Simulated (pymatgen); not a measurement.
# X-ray and neutron powder patterns of Al₂CdSe₄

Al₂CdSe₄ in the cubic space group Fd3̄m, with a = 10.844 Å (computed by DFT). Both patterns were computed from this one structure by kinematic theory, for Cu Kα radiation (1.5418 Å) and neutrons of 1.225 Å (nuclear scattering alone). The axis Q = 4π sin θ/λ doesn’t depend on the wavelength, so lines of the same planes stand at the same place.

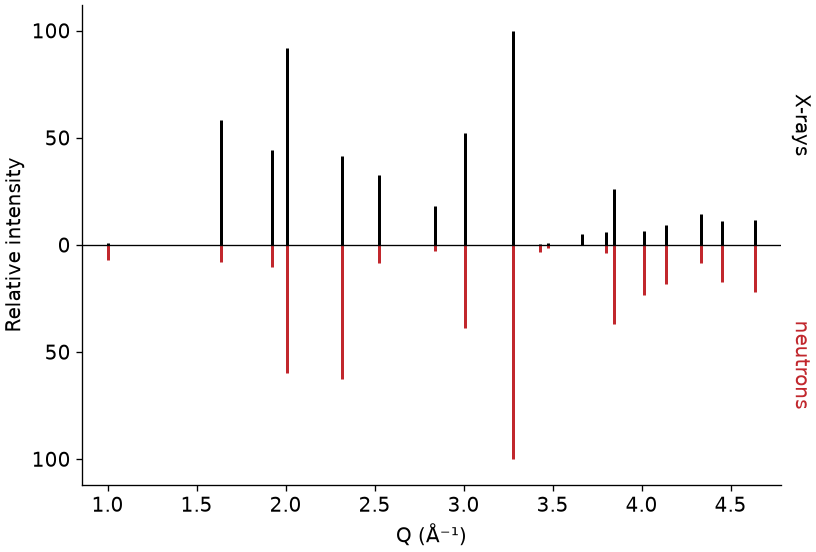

(440), at d = 1.917 Å, is the strongest line with both in the range shown. (220) goes from 58 % with X-rays to 8 % with neutrons. X-rays scatter from electrons, so Cd with 48 of them outweighs Al with 13, and the atoms' scattering falls off towards high Q. Neutrons scatter from nuclei, without such a fall-off, and with scattering lengths that have nothing to do with the number of electrons: 4.9 fm for Cd, 8.0 fm for Se and 3.4 fm for Al. The X-ray pattern was computed with B factors of 0.6 to 1.2 Å², the neutron pattern with the atoms at rest. Both patterns are scaled to their strongest line in the range shown; lines under about 0.5 % are missing. The structure is taken as given: this run doesn't tell whether it is the form that the compound takes at room conditions.

Measured cost of the runs behind these results (pymatgen, Al2CdSe4), all on 1 thread of Arm Neoverse V2, shared host:

| run | wall time |
| --- | --- |
| X-ray powder pattern | 1.5 s |
| neutron powder pattern | 1.5 s |
